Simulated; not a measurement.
## Run report: C6H9Ga, single-point calculation

C6H9Ga (Ga(vinyl)3), computed with RHF/STO-3G.

The geometry comes from this level: B3LYP-D4/def2-SVP.

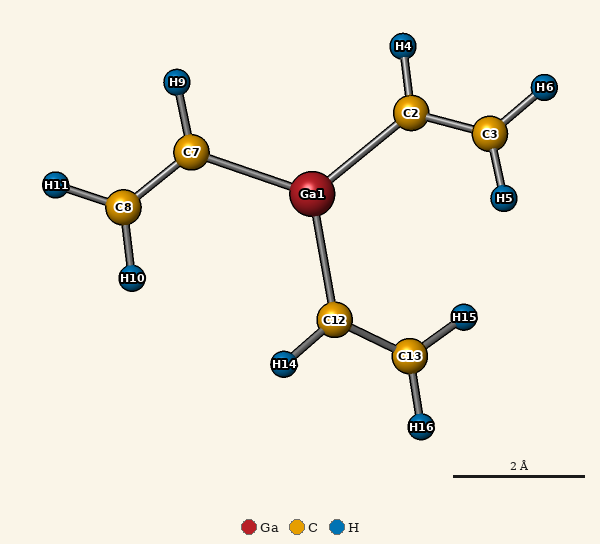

**Figure 1.** The structure as given in the input (ball-and-stick view, seen on its broad side; atoms are numbered from 1 in the order of the input). Sticks mark near contacts. Bond lengths as drawn: C–C 1.34 Å, C–Ga 1.96 to 1.97 Å and C–H 1.10 Å.

Summary:

| quantity | value |
| --- | --- |
| outcome | converged |
| total energy | −57971.5940 eV |
| SCF solution under orbital rotations | stable |
| HOMO | −6.95 eV |
| LUMO | 4.24 eV |
| hardware | 4 threads of Arm Neoverse V1, 23 GiB of memory available, shared host |
| peak memory | 0.51 GiB |

Input:
```yaml
crystal:
  periodic: [false, false, false]
  atoms:
    - {symbol: Ga, position_ang: [0.058408, 0.422417, 0.005828]}
    - {symbol: C, position_ang: [1.978362, 0.262341, 0.389493]}
    - {symbol: C, position_ang: [2.513233, -0.811625, 0.994686]}
    - {symbol: H, position_ang: [2.660016, 1.090843, 0.150253]}
    - {symbol: H, position_ang: [1.907492, -1.678821, 1.283281]}
    - {symbol: H, position_ang: [3.581080, -0.879255, 1.241713]}
    - {symbol: C, position_ang: [-0.798113, 2.170268, -0.252422]}
    - {symbol: C, position_ang: [-2.101591, 2.287231, -0.557172]}
    - {symbol: H, position_ang: [-0.220521, 3.100017, -0.154402]}
    - {symbol: H, position_ang: [-2.751984, 1.411897, -0.677524]}
    - {symbol: H, position_ang: [-2.591073, 3.258716, -0.707690]}
    - {symbol: C, position_ang: [-1.031278, -1.208694, -0.124742]}
    - {symbol: C, position_ang: [-0.512806, -2.406696, -0.442425]}
    - {symbol: H, position_ang: [-2.119361, -1.162317, 0.022989]}
    - {symbol: H, position_ang: [0.559640, -2.548785, -0.621511]}
    - {symbol: H, position_ang: [-1.131494, -3.307547, -0.550365]}
basis:
  gaussian: {orbitals: STO-3G}
hamiltonian: {xc: hf}
scf: {omitted_lower_state_checks: [starts]}
output: {orbitals: {seedname: orbitals}}
```

Launch command:
```bash
dft run in.yaml --threads 4 --pin off --events-out ev --progress --plain --max-ram 4787MiB
```

What the program printed:
```
Functional definition: HF
  name "HF"
  cite "Fock, Z. Phys. 61, 126 (1930) doi:10.1007/BF01340294"
  parent pbe
  exchange = exact_x
  correlation = 0
these checks for a lower state are left out or cut short: starts
719 factors; integrals over basis functions are off by at most 9.2e-5 eV
mean field evaluation 1: about -57969.9135 eV, gradient 1.8e1 eV
mean field evaluation 2: about -57970.0963 eV, gradient 1.7e1 eV
mean field evaluation 4: about -57971.5709 eV, gradient 2.6e0 eV
mean field evaluation 8: about -57971.5940 eV, gradient 3.9e-3 eV
mean field -57971.59400128 eV, -2130.4167849892 hartree, gradient 1.9e-5 eV, S^2 0.000000; 0 other end points of the search recorded, 0 dependent functions left out
reference -57971.59400128 eV, -2130.4167849892 hartree; 38, 38 occupied and 19, 19 virtual orbitals, 719 factors
Total energy: -57971.59400128 eV, -2130.4167849892 hartree
Checks for a lower state left out: starts
```

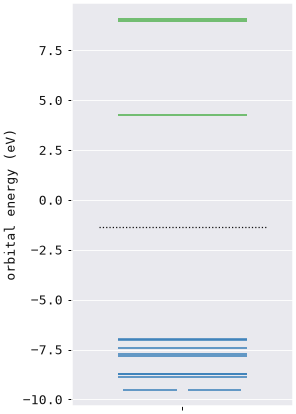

**Figure 2.** Orbital energies near the frontier; the dotted line parts filled from empty levels, and levels within 0.02 eV of each other stand side by side. Highest filled −6.95 eV, lowest empty 4.24 eV, 11.19 eV apart.

Timing: the run behind this (16 atoms in its input) took 0.35 s (wall time) on 4 threads of Arm Neoverse V1. The machine was shared with other jobs. The program was a development build.
